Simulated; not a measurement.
Single-point calculation, with input and output: W

- system: W (6 atoms in the cell)
- method: DFT PBE, scalar-relativistic, plane waves, PAW, no spin polarisation

The structure derives from an entry of the Crystallography Open Database. It belongs to a series of runs on one base structure; here: band edges of the strained film's bulk. Figures and captions count atoms from 1; the log counts them from 0 in places.

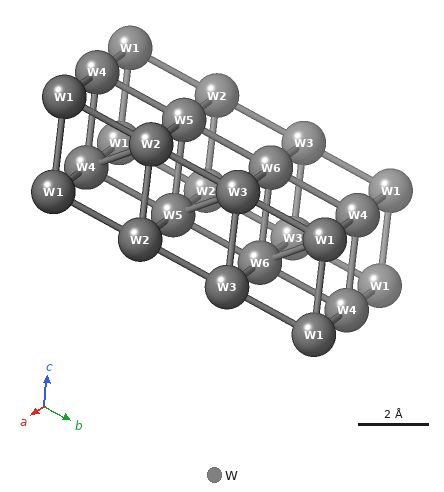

The structure as given in the input (ball-and-stick view of the cell of the calculation, seen slightly off an axis; atoms are numbered from 1 in the order of the input).

Summary

```csv
quantity,value
outcome,converged
space group (tolerance 0.01 Å),C2/m (12)
electrons treated,84
free energy,−62308.6721 eV
Fermi energy,21.592 eV
gap on the k-point mesh,none (metallic)
pressure,−6.36 GPa
largest force (length of the vector),under 0.001 eV/Å
hardware,"8 threads of Intel Xeon (Granite Rapids), 32 GiB of memory available, shared host"
wall time,3.9 s (CPU time 29 s)
peak memory,1.2 GiB
```

Spin–orbit coupling is left out, which matters for W.

Input file
```yaml
crystal:
  lattice:
    - [5.4697621975, 1.444e-07, -0.0015913073]
    - [-2.7348808821, 8.2046434362, 0.0022849316]
    - [-0.9122653968, -1.367042342, 2.2105211229]
  atoms:
    - { symbol: W, position: [0.0, 0.0, 0.0] }
    - { symbol: W, position: [0.0, 0.3333333333, 0.0] }
    - { symbol: W, position: [0.0, 0.6666666667, 0.0] }
    - { symbol: W, position: [0.5, 0.0, 0.0] }
    - { symbol: W, position: [0.5, 0.3333333333, 0.0] }
    - { symbol: W, position: [0.5, 0.6666666667, 0.0] }
basis:
  ecutwfc: 420
kpoints:
  mp_grid: { grid: [7, 5, 16] }
hamiltonian:
  xc: pbe
scf:
  occupations: { method: gaussian, width: 0.1 }
output:
  forces: true
  stress: true
  eigenvalues: true
```

Launched with:
```bash
dft run input.yaml --threads 8 --pin off --max-ram 20480MiB --backend cpu --events-out ev --progress --plain --runs-dir out
```

Log
```
Engine: dft, x86_64-unknown-linux-gnu
Pseudopotentials: kind: paw
Pseudopotential: W, paw, valence charge 14, recommended cutoff 420 eV (normal), W.paw
Functional definition: PBE
  parameter kappa = 0.804
  parameter beta = 0.06672455060314922
  exchange = pbe_x(kappa = kappa, mu = beta*pi^2/3)
  correlation = pbe_c(beta = beta)
Crystal: 6 atoms, lattice volume = 99.202 Å³
Basis set: ecut = 420 eV, 1957 PW (Γ), exchange–correlation on 80×120×40 points (8 copies of the dense FFT grid, shifted against one another)
Bands: 51, of which v1, the nominal top of the filled ones, is band 42 counted from 1 (41 counted from 0)
Symmetry: 12 space group operations
Space group: P-1 (ITA 2), of the structure as read, at distance tolerance 4.6e-5 Å
k-points: 281 of 560
Non-local potential: W, projectors of the file, l = 0: 3, l = 1: 2, l = 2: 2, l = 3: 1
PAW form: soft (Blöchl's): semilocal exchange-correlation on the pseudo side does not see the compensation charge
PAW one-centre angular grid: W, 590 points (default); XC on 64 Gauss nodes
Initial density: superposition of atomic densities (neutral atoms: chi_scale 0, normalization atom), corrected by the library's trained network
Initial wavefunctions: pseudopotential atomic-orbital guess
Functional: x = pbe(κ = 0.804, μ = 0.2195149727645171), c = pbe(β = 0.06672455060314922)
SCF iter   1: F=—  HF=-62308.673135 eV  |F-HF|=—  |Δ(HF+E_count)|=         —  Δρ=2.58e-3  dr2=3.25e-3  ethr=1.77e-3  ⟨swp⟩=4.3  Hψ=51859  notcnv=0
preconditioner: auto → Kerker (q_TF=auto, 2.654 Å⁻¹)  [metal: Δε(μ)=0.004 eV  Ē_g=5.047 eV  σ=0.100 eV  W_gap=0.02  n_scr=28 (ndim 8)  ℏωp=22.4 eV  f_vac=0.000  D(μ)=2.82/eV (n_scr^D=12)]
SCF iter   2: F=—  HF=-62308.672205 eV  |F-HF|=—  |Δ(HF+E_count)|=   9.31e-4  Δρ=1.47e-3  dr2=1.11e-3  ethr=3.86e-6  ⟨swp⟩=2.0  Hψ=25212  notcnv=0
SCF iter   3: F=—  HF=-62308.672171 eV  |F-HF|=—  |Δ(HF+E_count)|=   3.37e-5  Δρ=1.44e-4  dr2=1.05e-5  ethr=1.32e-6  ⟨swp⟩=3.0  Hψ=26202  notcnv=0
SCF iter   4: F=—  HF=-62308.672119 eV  |F-HF|=—  |Δ(HF+E_count)|=   5.21e-5  Δρ=3.14e-5  dr2=7.18e-7  ethr=1.25e-8  ⟨swp⟩=2.6  Hψ=24065  notcnv=0
iter 5 did not close the SCF: its close was put off for the readings that it lacked (scf_convergence_deferred on its scf_iter line)
SCF iter   5: F=-62308.672119 eV  HF=-62308.672119 eV  |F-HF|=2.29e-9  |Δ(HF+E_count)|=   7.26e-8  Δρ=6.17e-6  dr2=2.14e-8  ethr=8.55e-10  ⟨swp⟩=2.3  Hψ=17241  notcnv=0
SCF iter   6: F=-62308.672119 eV  HF=-62308.672119 eV  |F-HF|=1.53e-10  |Δ(HF+E_count)|=  4.00e-10  Δρ=1.14e-6  dr2=7.17e-10  ethr=2.55e-11  ⟨swp⟩=6.0  Hψ=48984  notcnv=0
SCF 1 converged in 6 iterations: F = -62308.672119 eV  dr2 = 7.17e-10
  greatest PAW one-centre occupation: 1.000 electrons in one spin orbital (limit 2), on the W atom at site 5 (counted from 0), in its partial waves of l = 0
```

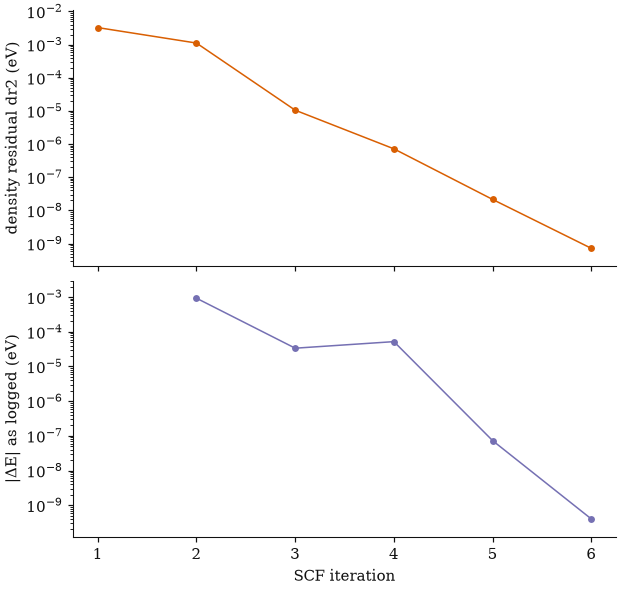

Convergence of the self-consistent field: density residual dr2 and size of the energy change against the SCF iteration. The residual falls at every step.

```
SCF converged after 6 iterations
Free energy (F): -62308.672119 eV
Harris-Foulkes:  -62308.672119 eV  (|F-HF|=1.53e-10)
Internal energy: -62308.657717 eV  (E = F + TS)
E sigma→0 (E₀):  -62308.664918 eV
Entropy (-TS):   -0.014402 eV (-2.400 meV/atom)
Fermi energy:    21.591547 eV
--- Per-component energies (eV) ---
  E_band       = -574.544366
  E_kinetic    = 2690.391211
  E_local      = -3774.783360  (includes V_loc(G=0)·N_el)
  E_nonlocal   = 1.462749
  E_hartree    = 1342.841038
  E_xc         = -1598.538355
  E_vxc        = -1428.630466  (∫ρ·V_xc dr)
  E_paw        = -51373.860927  (= ΣΔE_a)
  E_vpaw       = -748.665564  (= ΣTr[D̂ρ^β])
  E_aug_tail   = -0.000356  (compensation charges beyond the density's cutoff)
  E_ewald      = -9596.169717
  E_smearing   = -0.014402  (= −TS)
  E_closure    = 0.000000  (closes the sum)
  Σ components = -62308.672119   (vs F -62308.672119, Δ=0.00e0)
--- Forces (eV/Å), atoms counted from 1 ---
  atom   1  W      0.00000000     0.00000000     0.00000000
  atom   2  W      0.00000000    -0.00000000     0.00000000
  atom   3  W      0.00000000     0.00000000     0.00000000
  atom   4  W      0.00000000     0.00000000     0.00000000
  atom   5  W      0.00000000    -0.00000000     0.00000000
  atom   6  W      0.00000000     0.00000000    -0.00000000
  max |Σ_I F_I| component: 2.19e-26 eV/Å
--- Stress (GPa, compression-positive) ---
       -2.378249      -0.899855      -0.002846
       -0.899855     -16.700960      -0.001663
       -0.002846      -0.001663      -0.005236
  P = ⅓ Tr σ = -6.3615 GPa (-63.615 kbar)
--- Band table (eV; the first three rows and the last of 281) ---
  k-point 0: bands = ["-52.5938", "-52.5200", "-52.5200", "-52.4815", "-52.4815", "-52.4657", "-17.4233", "-17.2847", "-17.2847", "-17.1069", "-17.1069", "-16.6805", "-16.6565", "-16.6565", "-16.4703", "-16.4703", "-16.3411", "-16.3176", "-16.3176", "-16.2655", "-16.2059", "-16.2058", "-16.2058", "-16.1980", "12.1738", "15.2201", "15.2201", "15.5944", "16.3965", "16.3965", "18.2316", "18.2316", "18.4066", "18.6411", "18.6411", "19.9175", "19.9175", "19.9575", "20.0082", "20.0082", "20.0789", "21.0806", "22.3608", "23.1314", "23.5118", "23.5118", "23.5169", "23.7274", "23.7274", "24.0514", "24.2339"]
  k-point 1: bands = ["-52.5891", "-52.5293", "-52.5083", "-52.4865", "-52.4711", "-52.4657", "-17.3990", "-17.2991", "-17.2581", "-17.2057", "-16.9870", "-16.7487", "-16.6819", "-16.6006", "-16.5007", "-16.4587", "-16.3603", "-16.3500", "-16.3059", "-16.2919", "-16.2543", "-16.2241", "-16.2232", "-16.2071", "12.3643", "15.0693", "15.5364", "15.7362", "16.1984", "16.8420", "18.0065", "18.3943", "18.4701", "18.5326", "18.8022", "19.5634", "19.6663", "20.0205", "20.0458", "20.1415", "20.3424", "20.9964", "21.8151", "23.0758", "23.0866", "23.3335", "23.4792", "23.5223", "23.8340", "24.2377", "24.2931"]
  k-point 2: bands = ["-52.5755", "-52.5347", "-52.4960", "-52.4855", "-52.4657", "-52.4570", "-17.3347", "-17.2961", "-17.2592", "-17.2309", "-16.8887", "-16.8376", "-16.6866", "-16.6129", "-16.5640", "-16.4588", "-16.4438", "-16.3904", "-16.3801", "-16.3600", "-16.3074", "-16.2666", "-16.2556", "-16.2276", "12.9105", "15.0317", "16.0079", "16.1404", "16.2380", "17.4624", "18.0322", "18.0577", "18.4754", "18.6187", "18.9500", "19.2316", "19.6593", "19.8169", "19.9503", "20.2653", "20.6847", "20.7551", "20.7842", "22.8375", "22.9989", "23.0454", "23.4043", "23.4335", "23.5511", "24.1154", "24.1500"]
  k-point 280: bands = ["-52.5595", "-52.5254", "-52.5024", "-52.4911", "-52.4907", "-52.4814", "-17.1746", "-17.1444", "-17.0687", "-17.0192", "-16.9353", "-16.8514", "-16.6447", "-16.6398", "-16.6065", "-16.6021", "-16.4841", "-16.4021", "-16.3546", "-16.3491", "-16.3319", "-16.3059", "-16.2705", "-16.2515", "13.5338", "15.0705", "15.9002", "16.2465", "16.4402", "17.1955", "18.5617", "18.6482", "18.6719", "18.8135", "18.8649", "19.3725", "19.4228", "19.5555", "19.5919", "19.6502", "19.8924", "20.1381", "21.8109", "22.4188", "22.6709", "22.9474", "22.9481", "23.1454", "23.4778", "23.7857", "24.1079"]
```

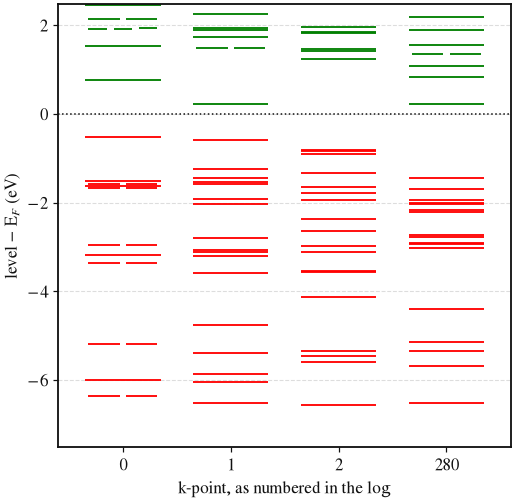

Kohn–Sham levels near the Fermi level (dotted) at the few k-points that the log prints; levels within 0.02 eV of each other stand side by side. The system is metallic on the full mesh.
